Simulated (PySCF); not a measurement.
# C9H14Si: geometry, NMR shifts and electronic excitations

Aim: predict the NMR shifts and electronic excitations of C9H14Si (`C[Si](C)(C)c1ccccc1`).

The runs use PySCF 2.14.0, with density-fitted response routines of our own; the level of theory stands in each step. All values are computed, except where a source is named. Atoms count from 0, in the outputs and in this text.

**The experiment to reproduce.**

W. Buchner, W. Wolfsberger, Z. Naturforsch. 32b (1977) 967 reports, for a solution: 29Si shift of Si1 against TMS -5.1 ppm.

The results are compared with them further down.

## 1. The starting structure

24 atoms, charge 0, multiplicity 1; geometry from: GFN2-xTB.

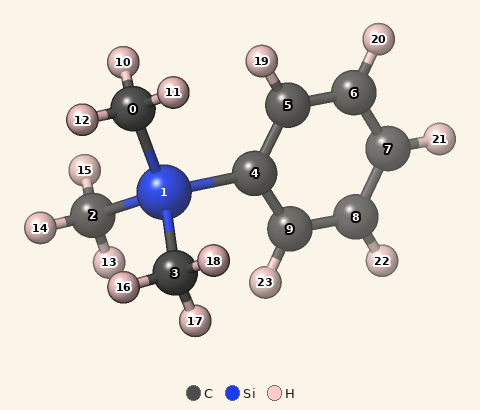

The starting geometry (carbon dark grey, silicon blue, hydrogen pink), atoms numbered.

## 2. Relaxing the molecule at PBE0-D3(BJ)/def2-SVP

The job: settings as JSON, then the geometry in Å.

```
{"job": {"xc": "PBE0", "basis": "def2-SVP", "d3": "d3bj", "grid": 1, "kind": "geom"}, "charge": 0, "multiplicity": 1}
C     -2.167162     1.443048    -0.418267
Si    -1.238273    -0.119312     0.155434
C     -1.824208    -1.620229    -0.869441
C     -1.600305    -0.427278     2.004686
C      0.634078     0.095563    -0.088332
C      1.178879     1.218396    -0.703953
C      2.545477     1.354882    -0.872553
C      3.401451     0.362279    -0.427676
C      2.880184    -0.765283     0.184128
C      1.513495    -0.891279     0.350078
H     -2.027603     1.623580    -1.479676
H     -1.829800     2.325516     0.116552
H     -3.233867     1.344392    -0.242636
H     -1.305122    -2.527840    -0.576966
H     -2.888107    -1.793399    -0.738279
H     -1.643780    -1.469573    -1.929583
H     -2.656302    -0.617794     2.170983
H     -1.051111    -1.286067     2.377721
H     -1.321044     0.427621     2.613158
H      0.522207     1.999756    -1.057266
H      2.945554     2.237391    -1.352271
H      4.469347     0.466001    -0.556149
H      3.541998    -1.546535     0.531182
H      1.118810    -1.774551     0.831820
```

Standard output:

```text
step   0  E = -640.05068498  max force = 0.017052
step   1  E = -640.05403932  max force = 0.002389
step   2  E = -640.05415889  max force = 0.001495
step   3  E = -640.05418910  max force = 0.001130
step   4  E = -640.05418338  max force = 0.001665
step   5  E = -640.05419696  max force = 0.000340
optimisation converged
```

It took 2.2 min on 1 thread, shared host.

The steps of the relaxation:

| step | energy from step 0 (eV) | largest force component (eV/Å) |
| --- | --- | --- |
| 0 | 0.0000 | 0.8768 |
| 1 | -0.0913 | 0.1228 |
| 2 | -0.0945 | 0.0769 |
| 3 | -0.0954 | 0.0581 |
| 4 | -0.0952 | 0.0856 |
| 5 | -0.0956 | 0.0175 |

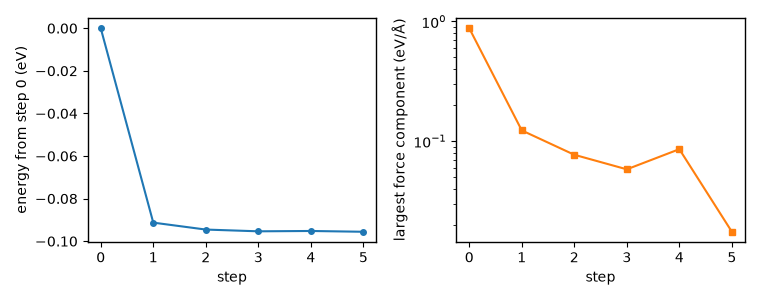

Energy and force, step by step.

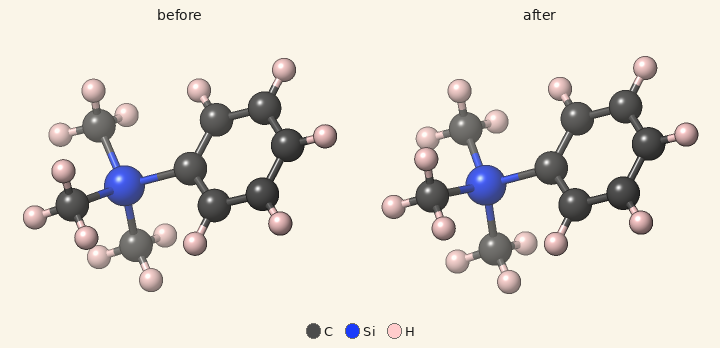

The geometry before (left) and after (right).

Close pairs (by a distance rule), those that changed most:

| bond | before (Å) | after (Å) | change (Å) |
| --- | --- | --- | --- |
| Si1–C2 | 1.910 | 1.883 | -0.026 |
| Si1–C3 | 1.909 | 1.883 | -0.026 |
| C0–Si1 | 1.906 | 1.881 | -0.025 |
| C3–H17 | 1.085 | 1.101 | +0.016 |
| C2–H14 | 1.086 | 1.102 | +0.016 |
| C0–H12 | 1.086 | 1.101 | +0.016 |
| C3–H16 | 1.086 | 1.102 | +0.016 |
| C0–H11 | 1.086 | 1.101 | +0.016 |

The final coordinates are the input of the step that follows.

| at the end point | value |
| --- | --- |
| rotational constants (GHz, main isotopes) | 2.027, 0.723, 0.641 |
| dipole moment (D) | 0.18 |

## 3. NMR shieldings: PBE0/pcSseg-1

The job: settings as JSON, then the geometry in Å.

```
{"job": {"kind": "nmr", "xc": "PBE0", "basis": "pcSseg-1"}, "charge": 0, "multiplicity": 1}
C     -2.161819     1.327279    -0.614518
Si    -1.250212    -0.130998     0.147730
C     -1.785331    -1.730631    -0.689983
C     -1.626970    -0.229859     1.990266
C      0.611435     0.087631    -0.086198
C      1.159061     1.222032    -0.703373
C      2.537597     1.365403    -0.862164
C      3.400296     0.371938    -0.403655
C      2.877438    -0.764556     0.213630
C      1.499716    -0.900959     0.368554
H     -1.955798     1.408117    -1.693461
H     -1.875090     2.278360    -0.138807
H     -3.249267     1.205797    -0.488726
H     -1.224878    -2.590968    -0.291575
H     -2.857941    -1.922404    -0.526985
H     -1.605243    -1.686758    -1.775358
H     -2.704045    -0.377965     2.168167
H     -1.088548    -1.067906     2.460252
H     -1.317657     0.695251     2.501139
H      0.500039     2.013739    -1.071226
H      2.940368     2.258307    -1.347231
H      4.480589     0.482049    -0.526958
H      3.548247    -1.548070     0.575361
H      1.110859    -1.801551     0.855521
```

Level: GIAO PBE0/pcSseg-1 NMR shielding, non-relativistic, gas phase.

Standard output:

```text
coarse grid: 20080 points
cycle   1  E = -640.1655241028  dE =  1.079e+00  |g| = 5.786e-01  |ddm| = 4.538e+00
cycle   2  E = -640.1539658582  dE =  1.156e-02  |g| = 6.220e-01  |ddm| = 1.186e+00
cycle   3  E = -640.2553960961  dE = -1.014e-01  |g| = 4.709e-02  |ddm| = 5.902e-01
cycle   4  E = -640.2554330795  dE = -3.698e-05  |g| = 4.570e-02  |ddm| = 9.360e-02
cycle   5  E = -640.2560250965  dE = -5.920e-04  |g| = 5.022e-03  |ddm| = 4.945e-02
cycle   6  E = -640.2560309397  dE = -5.843e-06  |g| = 1.578e-03  |ddm| = 6.329e-03
final grid: 188008 points
cycle   7  E = -640.3144655851  dE = -4.204e-05  |g| = 9.379e-03  |ddm| = 5.162e-02
cycle   8  E = -640.3144613944  dE =  4.191e-06  |g| = 1.034e-02  |ddm| = 1.780e-02
cycle   9  E = -640.3144888156  dE = -2.742e-05  |g| = 5.291e-04  |ddm| = 8.836e-03
cycle  10  E = -640.3144888586  dE = -4.300e-08  |g| = 3.078e-04  |ddm| = 7.307e-04
cycle  11  E = -640.3144888831  dE = -2.453e-08  |g| = 7.558e-05  |ddm| = 3.554e-04
cycle  12  E = -640.3144888844  dE = -1.263e-09  |g| = 3.678e-05  |ddm| = 1.039e-04
cycle  13  E = -640.3144888848  dE = -3.420e-10  |g| = 3.468e-06  |ddm| = 3.665e-05
converged SCF energy = -640.3144888848

GIAO shielding tensors (ppm)
atom      isotropic    diamagn.    paramagn.     s11        s22        s33       span
  0 C      187.538     256.205     -68.667    184.115    188.538    189.962      5.847
  1 Si     356.352     883.975    -527.623    344.989    348.808    375.259     30.270
  2 C      184.157     255.498     -71.342    179.941    183.931    188.597      8.656
  3 C      183.817     255.436     -71.620    179.555    183.466    188.429      8.874
  4 C       39.451     263.498    -224.047    -50.226    -22.945    191.524    241.750
  5 C       45.458     253.612    -208.155    -71.948     35.715    172.606    244.554
  6 C       51.257     254.200    -202.943    -61.301     40.349    174.723    236.023
  7 C       49.959     255.345    -205.386    -60.813     35.443    175.248    236.060
  8 C       51.193     254.374    -203.181    -61.834     40.625    174.789    236.623
  9 C       44.693     254.515    -209.822    -73.308     34.002    173.385    246.693
 10 H       30.879      32.387      -1.508     26.942     28.179     37.515     10.573
 11 H       30.837      32.392      -1.554     26.807     28.201     37.505     10.698
 12 H       31.037      29.875       1.162     26.342     28.804     37.964     11.622
 13 H       30.872      32.418      -1.546     25.835     29.262     37.520     11.686
 14 H       31.112      29.930       1.183     26.857     28.272     38.207     11.350
 15 H       31.144      31.869      -0.725     27.118     28.848     37.466     10.347
 16 H       31.122      29.918       1.203     26.870     28.245     38.251     11.381
 17 H       30.909      32.316      -1.406     25.960     29.250     37.517     11.557
 18 H       31.151      31.899      -0.748     27.074     28.979     37.401     10.326
 19 H       23.748      34.818     -11.070     18.836     22.026     30.382     11.546
 20 H       23.875      30.051      -6.175     20.285     24.254     27.087      6.802
 21 H       23.845      28.512      -4.666     20.418     24.698     26.419      6.002
 22 H       23.805      30.120      -6.315     20.175     24.200     27.039      6.864
 23 H       23.670      34.627     -10.957     19.450     21.585     29.974     10.524
```

Run time: 46 s. Hardware: 1 thread, shared host.

The references, computed at this level on geometries of the same kind, shield at (ppm): 1H TMS 31.27, 13C TMS 184.4, 29Si TMS 352.0. Their shielding less the atom's gives the shift. The references are single molecules in the gas phase. Atoms listed in one row are averaged.

| atoms | environment | σ (ppm) | δ (ppm) | δ scaled to CDCl3 | measured |
| --- | --- | --- | --- | --- | --- |
| C4 | substituted aromatic carbon | 39.5 | 145.0 | 140.2 | – |
| C5, C9 | aromatic CH | 45.1 | 139.3 | 134.8 | – |
| C7 | aromatic CH | 50.0 | 134.4 | 130.0 | – |
| C6, C8 | aromatic CH | 51.2 | 133.2 | 128.8 | – |
| C0, C2, C3 | methyl carbon bonded to Si | 185.2 | -0.8 | -1.2 | – |
| H19, H23 | hydrogen on an aromatic CH | 23.71 | 7.56 | 7.38 | – |
| H20, H22 | hydrogen on an aromatic CH | 23.84 | 7.43 | 7.25 | – |
| H21 | hydrogen on an aromatic CH | 23.85 | 7.42 | 7.25 | – |
| H10, H11, H12, H13, H14 and 4 more | hydrogen on a methyl carbon bonded to Si | 31.01 | 0.26 | 0.46 | – |
| Si1 | silicon bonded to 4 C | 356.4 | -4.4 | – | -5.1 |

The scaled column applies a straight-line fit of computed shieldings to shifts measured in CDCl3 (root-mean-square error 0.21 ppm for H, 2.0 ppm for C).

Measured data from: solution; W. Buchner, W. Wolfsberger, Z. Naturforsch. 32b (1977) 967, against TMS.

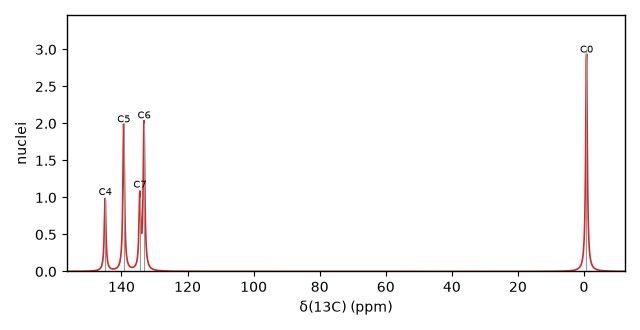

13C lines at the computed shifts, without couplings. Lines are broadened to a width of 0.58 ppm (Lorentzian).

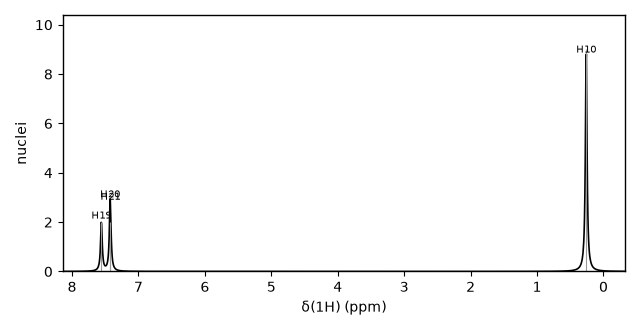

1H lines at the computed shifts, without couplings. Lines are broadened to a width of 0.03 ppm (Lorentzian).

Charges from the same density, by scheme (e):

| atoms | Mulliken | IAO | Hirshfeld | ESP fit |
| --- | --- | --- | --- | --- |
| C0, C2, C3 | -0.62 | -0.72 | -0.22 | -0.74 |
| Si1 | 0.99 | 1.09 | 0.40 | 1.01 |
| C4 | -0.39 | -0.28 | -0.10 | -0.17 |
| C5, C9 | -0.10 | -0.14 | -0.05 | -0.15 |
| C6, C8 | -0.07 | -0.15 | -0.05 | -0.13 |
| C7 | -0.09 | -0.15 | -0.05 | -0.15 |

Hirshfeld charges:

C0 -0.21; Si1 0.40; C2 -0.22; C3 -0.22; C4 -0.10; C5 -0.05; C6 -0.05; C7 -0.05; C8 -0.05; C9 -0.05; H10 0.04; H11 0.04; H12 0.04; H13 0.04; H14 0.04; H15 0.04; H16 0.04; H17 0.04; H18 0.04; H19 0.04; H20 0.05; H21 0.05; H22 0.05; H23 0.04

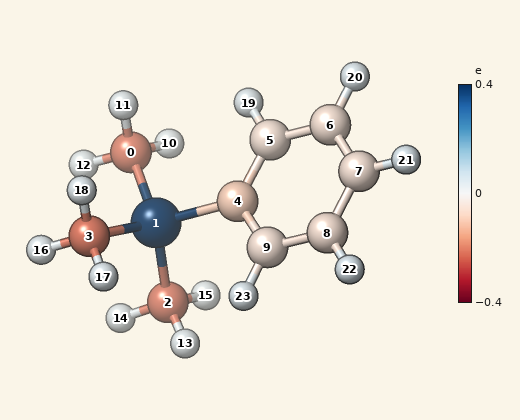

Hirshfeld charges, as colours on the atoms.

Mayer bond orders: C0–Si1 0.98, Si1–C2 0.98, Si1–C3 0.99, Si1–C4 0.80, C4–C5 1.44, C5–C6 1.44, C6–C7 1.43, C7–C8 1.42, C8–C9 1.45, C9–C4 1.42.

## 4. Excited states and response: CAM-B3LYP/def2-SVPD

Settings changed since step 3:

```diff
@@ -1,2 +1,2 @@
-{"job": {"kind": "nmr", "xc": "PBE0", "basis": "pcSseg-1"}, "charge": 0, "multiplicity": 1}
+{"job": {"kind": "uv", "xc": "CAM-B3LYP", "basis": "def2-SVPD", "ip": true}, "charge": 0, "multiplicity": 1}
 C     -2.161819     1.327279    -0.614518
```

Level: TDDFT CAM-B3LYP/def2-SVPD, vertical, gas phase, core orbitals frozen in the response.

Standard output:

```text
coarse grid: 20080 points
cycle   1  E = -640.2114134017  dE =  1.286e+00  |g| = 4.542e-01  |ddm| = 1.987e+01
cycle   2  E = -640.2370711302  dE = -2.566e-02  |g| = 3.589e-01  |ddm| = 3.616e+00
cycle   3  E = -640.2705419894  dE = -3.347e-02  |g| = 3.735e-02  |ddm| = 1.248e+00
cycle   4  E = -640.2707367285  dE = -1.947e-04  |g| = 3.016e-02  |ddm| = 2.769e-01
cycle   5  E = -640.2709873877  dE = -2.507e-04  |g| = 2.559e-03  |ddm| = 9.913e-02
cycle   6  E = -640.2709892312  dE = -1.843e-06  |g| = 6.790e-04  |ddm| = 1.229e-02
final grid: 188008 points
cycle   7  E = -640.3822701326  dE = -4.586e-05  |g| = 3.880e-03  |ddm| = 2.668e-01
cycle   8  E = -640.3822714495  dE = -1.317e-06  |g| = 3.339e-03  |ddm| = 2.775e-02
cycle   9  E = -640.3822743367  dE = -2.887e-06  |g| = 1.685e-04  |ddm| = 1.187e-02
cycle  10  E = -640.3822743405  dE = -3.814e-09  |g| = 1.521e-04  |ddm| = 1.371e-03
cycle  11  E = -640.3822743469  dE = -6.374e-09  |g| = 3.077e-05  |ddm| = 6.425e-04
cycle  12  E = -640.3822743471  dE = -2.781e-10  |g| = 8.430e-06  |ddm| = 1.878e-04
converged SCF energy = -640.3822743471

Static polarisability (au): isotropic 129.805, principal 99.130 131.847 158.437

Singlet excitations
state   eV       nm        f      main configurations
  1   5.3815    230.4   0.00059   H-1->L 0.52, H->L+1 0.45
  2   6.0168    206.1   0.05551   H->L 0.67, H-1->L+1 0.31
  3   6.6945    185.2   0.01043   H-2->L 0.95
  4   6.9029    179.6   0.78063   H-1->L+1 0.64, H->L 0.29
  5   6.9186    179.2   0.50969   H->L+1 0.49, H-1->L 0.43
  6   6.9358    178.8   0.01242   H-2->L+1 0.92
  7   7.0188    176.6   0.00273   H->L+2 0.74, H->L+3 0.20
  8   7.0920    174.8   0.00010   H-1->L+2 0.66, H-1->L+3 0.28
  9   7.6212    162.7   0.05834   H-5->L 0.32, H->L+3 0.24, H-3->L 0.18
 10   7.6321    162.5   0.02867   H-5->L 0.29, H->L+3 0.26, H-3->L 0.17

Triplet excitations (Tamm-Dancoff, eV): 4.0286 4.7340 4.7556 5.1215
Vertical ionisation energy (delta-SCF) = 8.9082 eV
```

Wall time 5.7 min (1 thread, shared host).

Frontier orbitals and where they lie:

| orbital | eV | atoms |
| --- | --- | --- |
| HOMO−3 | -9.90 | C0 35 %, Si1 20 %, C2 11 % |
| HOMO−2 | -9.67 | C4 28 %, Si1 17 %, C5 8 % |
| HOMO−1 | -8.47 | C8 22 %, C5 22 %, C6 18 % |
| HOMO | -8.35 | C4 23 %, C7 22 %, C9 12 % |
| LUMO | 0.62 | C4 21 %, C7 20 %, C9 13 % |
| LUMO+1 | 0.84 | C8 20 %, C5 20 %, C6 15 % |
| LUMO+2 | 1.11 | Si1 14 %, C0 8 %, C3 8 % |

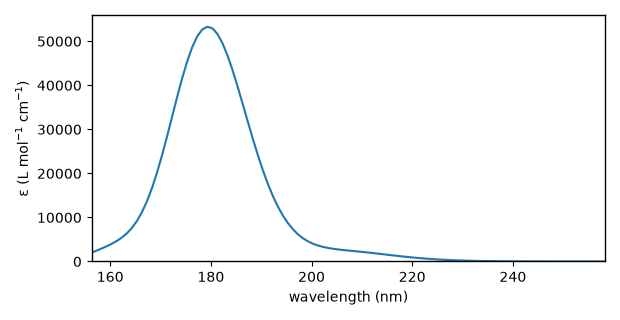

Absorption spectrum: each of the 10 states is a Gaussian band of 0.4 eV half-width at 1/e. Beyond the last state computed it falls off for lack of states.

Further results of this job:

| property | computed |
| --- | --- |
| dipole moment (D) | 0.13 |
| polarisability (Å³) | 19.24 |
| HOMO–LUMO gap (eV) | 8.97 |
| −ε(HOMO) (eV) | 8.35 |

## 5. Shielding tensors: wB97X-D/pcSseg-1

Settings changed since step 4:

```diff
@@ -1,2 +1,2 @@
-{"job": {"kind": "uv", "xc": "CAM-B3LYP", "basis": "def2-SVPD", "ip": true}, "charge": 0, "multiplicity": 1}
+{"job": {"kind": "nmr", "xc": "wB97X-D", "basis": "pcSseg-1", "pop": false}, "charge": 0, "multiplicity": 1}
 C     -2.161819     1.327279    -0.614518
```

Level: GIAO wB97X-D/pcSseg-1 NMR shielding, non-relativistic, gas phase.

Standard output:

```text
coarse grid: 20080 points
cycle   1  E = -640.6276222613  dE =  1.455e+00  |g| = 4.014e-01  |ddm| = 4.472e+00
cycle   2  E = -640.6580185466  dE = -3.040e-02  |g| = 2.674e-01  |ddm| = 7.514e-01
cycle   3  E = -640.6755329104  dE = -1.751e-02  |g| = 3.404e-02  |ddm| = 2.288e-01
cycle   4  E = -640.6758180915  dE = -2.852e-04  |g| = 2.103e-02  |ddm| = 8.358e-02
cycle   5  E = -640.6759351996  dE = -1.171e-04  |g| = 2.097e-03  |ddm| = 2.196e-02
cycle   6  E = -640.6759368586  dE = -1.659e-06  |g| = 6.217e-04  |ddm| = 4.815e-03
final grid: 188008 points
cycle   7  E = -640.7424832431  dE = -2.851e-04  |g| = 4.538e-03  |ddm| = 6.263e-02
cycle   8  E = -640.7424880590  dE = -4.816e-06  |g| = 2.387e-03  |ddm| = 9.233e-03
cycle   9  E = -640.7424892001  dE = -1.141e-06  |g| = 6.623e-04  |ddm| = 2.359e-03
cycle  10  E = -640.7424893319  dE = -1.318e-07  |g| = 2.556e-04  |ddm| = 1.237e-03
cycle  11  E = -640.7424893485  dE = -1.655e-08  |g| = 7.118e-05  |ddm| = 3.350e-04
cycle  12  E = -640.7424893503  dE = -1.786e-09  |g| = 2.122e-05  |ddm| = 1.275e-04
cycle  13  E = -640.7424893505  dE = -1.894e-10  |g| = 6.554e-06  |ddm| = 5.109e-05
converged SCF energy = -640.7424893505

GIAO shielding tensors (ppm)
atom      isotropic    diamagn.    paramagn.     s11        s22        s33       span
  0 C      187.467     256.617     -69.150    184.341    188.448    189.611      5.270
  1 Si     356.505     883.939    -527.434    345.396    348.113    376.006     30.610
  2 C      184.240     255.939     -71.699    180.278    184.203    188.240      7.961
  3 C      183.918     255.882     -71.963    179.927    183.738    188.089      8.161
  4 C       38.875     264.092    -225.217    -53.531    -22.204    192.361    245.891
  5 C       44.448     254.353    -209.904    -75.216     35.562    172.999    248.216
  6 C       50.276     254.809    -204.533    -64.429     39.849    175.407    239.836
  7 C       48.923     256.017    -207.094    -64.076     34.975    175.871    239.947
  8 C       50.158     254.979    -204.821    -65.055     40.056    175.473    240.528
  9 C       43.639     255.295    -211.656    -76.731     33.759    173.889    250.620
 10 H       30.983      32.651      -1.669     27.074     28.316     37.558     10.485
 11 H       30.942      32.654      -1.712     26.940     28.337     37.551     10.611
 12 H       31.129      29.917       1.212     26.437     28.896     38.056     11.618
 13 H       30.984      32.726      -1.742     25.967     29.395     37.592     11.625
 14 H       31.221      29.976       1.245     26.987     28.386     38.291     11.305
 15 H       31.265      32.143      -0.878     27.258     28.986     37.550     10.292
 16 H       31.232      29.964       1.268     27.001     28.361     38.334     11.333
 17 H       31.022      32.621      -1.598     26.091     29.384     37.592     11.501
 18 H       31.274      32.182      -0.908     27.215     29.118     37.490     10.275
 19 H       23.854      35.063     -11.208     18.988     22.114     30.460     11.472
 20 H       23.981      30.027      -6.046     20.415     24.333     27.194      6.780
 21 H       23.944      28.383      -4.438     20.551     24.755     26.527      5.976
 22 H       23.908      30.104      -6.196     20.312     24.266     27.147      6.836
 23 H       23.776      34.857     -11.081     19.606     21.668     30.054     10.449
```

Wall time 59 s (1 thread, shared host).

In short: δ C4 145.7, C5 140.5, C7 135.6, C6 134.3, H19 7.56, H20 7.44 ppm (means over like atoms).

## 6. Run by run: NMR shifts

Shifts (ppm) of some atoms, chosen among heavy atoms and hydrogens apart, means over like atoms, with basis size and wall time:

| run | C4 | C5 | C7 | C6 | H20 | H21 | Si1 | functions | time |
| --- | --- | --- | --- | --- | --- | --- | --- | --- | --- |
| PBE0/pcSseg-1 | 145.0 | 139.3 | 134.4 | 133.2 | 7.43 | 7.42 | -4.4 | 247 | 46 s |
| wB97X-D/pcSseg-1 | 145.7 | 140.5 | 135.6 | 134.3 | 7.44 | 7.44 | -3.6 | 247 | 59 s |
| measured | – | – | – | – | – | – | -5.1 | – | – |

Measured: solution; W. Buchner, W. Wolfsberger, Z. Naturforsch. 32b (1977) 967.

## 7. Results

| quantity | value |
| --- | --- |
| rotational constants (main isotopes) | 2.03, 0.72, 0.64 GHz |
| 13C shifts against TMS (PBE0/pcSseg-1, means over atoms taken as alike) | 145.0, 139.3, 134.4, 133.2, -0.8 ppm |
| 1H shifts against TMS (PBE0/pcSseg-1, means over atoms taken as alike) | 7.56, 7.43, 7.42, 0.26 ppm |
| 29Si shifts against TMS (PBE0/pcSseg-1) | -4.4 ppm |
| measured, and computed on the same scale | Si1 δ -5.1, -4.4 ppm |
| lowest singlet (CAM-B3LYP/def2-SVPD) | 5.38 eV (230 nm), f = 0.001 |
| brightest single state of those computed | state 4, 6.90 eV, f = 0.781 |
| lowest triplet | 4.03 eV |
| vertical ionisation energy (ΔSCF) | 8.91 eV |
| range of the shift of C7 | 134.4 to 135.6 ppm |

What this shows: Over 5 steps the energy fell by 0.096 eV; of the close pairs, Si1–C2 changed most, 1.910 to 1.883 Å. The one measured 29Si shift is missed by +0.7 ppm (computed less measured, unscaled). Vibration, temperature and solvent are missing from the calculation, and it holds one conformer, so part of the miss against the measured shifts is not the functional's. The first singlet state (HOMO−1→LUMO 0.52, HOMO→LUMO+1 0.45) lies at 5.38 eV and is dark; of the 10 states computed, the strongest absorption comes from states 4 to 5 together at 6.90 eV. The lowest triplet lies 1.35 eV below the lowest singlet (triplets in Tamm-Dancoff, singlets in full TDDFT). The orbital energy would give 8.35 eV for ionisation, ΔSCF gives 8.91 eV. In ppm, C7 moves most: its shift spreads over 1.2 ppm, from 134.4 (PBE0/pcSseg-1) to 135.6 (wB97X-D/pcSseg-1).
